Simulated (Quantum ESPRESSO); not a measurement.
# Infrared lines of GaN

GaN (space group F4̄3m, No. 216), a = 4.453 Å. The modes were computed with LDA in Quantum ESPRESSO (a plane-wave cutoff of 1252 eV and 12 × 12 × 12 k-points), at the computed lattice constants. Each line is drawn with a width of 10 cm⁻¹, chosen for the plot; the lines are those of transverse modes, and the longitudinal ones of polar modes lie higher.

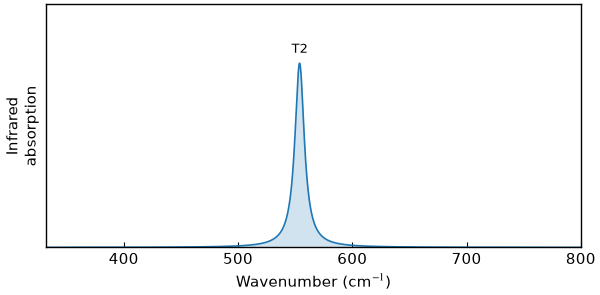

With two atoms in the primitive cell there are 3 optical modes. The two transverse ones lie at 553.9 cm⁻¹; the longitudinal one is lifted by its electric field.

Wall times in the study that this comes from, which may hold more runs than are used here (LDA, GaN, 2 atoms, k-mesh 12×12×12, cutoff 92 Ry), on shared hosts:

| program | run | hardware | wall time |
| --- | --- | --- | --- |
| Quantum ESPRESSO's pw.x | SCF | 4 MPI ranks of Arm Neoverse V1 | 15 s |
| Quantum ESPRESSO's ph.x | phonons by linear response | 4 MPI ranks of Arm Neoverse V1 | 4.2 min |
| Quantum ESPRESSO's dynmat.x | zone-centre modes, IR and Raman | 1 thread of Arm Neoverse V1 | 0.46 s |

Each time is that of one step. Some steps read the files of earlier runs, which need not all be listed here.

[This study's Quantum ESPRESSO runs used version 7.5.]
